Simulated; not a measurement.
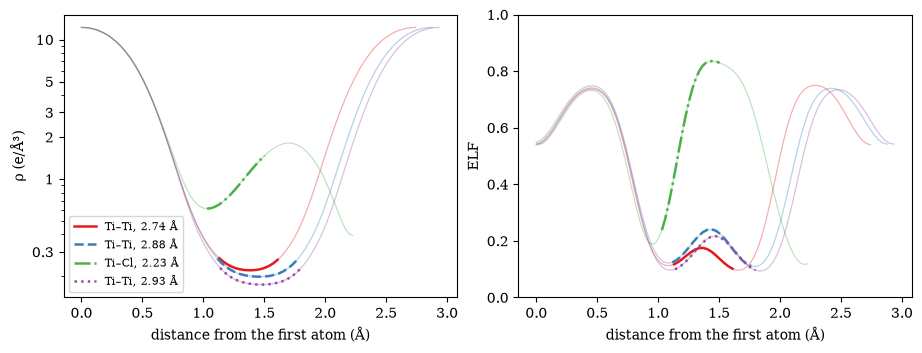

Ti₅Cl (slab). Valence electron density and ELF along straight lines between neighbouring atoms. Thin, pale parts lie inside the atomic spheres.

A point of a scan over the structure, not its minimum; not relaxed (largest force 1.1 eV/Å); computed without spin polarisation; PAW files of the earlier set (soft_1).

All numbers below come from DFT PBE, scalar-relativistic, plane waves, PAW.

In a PAW calculation such maps are meaningful between the atoms, not at the nuclei.

### Compare the contacts.

Ti–Ti (2.74 Å): ρ at the midpoint is about 0.22 e/Å³; the ELF is about 0.20 at the midpoint (no shared electron pair shows on this line).
Ti–Ti (2.88 Å): ρ at the midpoint is about 0.2 e/Å³; the ELF is about 0.25 at the midpoint; no shared electron pair shows on this line.
Ti–Cl (2.23 Å): the density is about 0.64 e/Å³ at the midpoint; the ELF peaks at about 0.85 in the valence shell of Cl, 0.8 Å from its nucleus, and is about 0.40 at the midpoint.
Ti–Ti (2.93 Å): ρ is about 0.17 e/Å³ halfway; the ELF is about 0.20 at the midpoint (no shared electron pair shows on this line).

Run time: the PBE relaxation behind this (6 atoms in its input) took 1.8 min of wall time on one thread of Arm Neoverse V2, with a peak memory of 0.52 GiB. Command: `dft run input.yaml --threads 1 --pin off --max-ram 3072MiB --backend cpu --events-out ev --progress --plain --runs-dir out`. The host was shared with other jobs. The program was a development build.
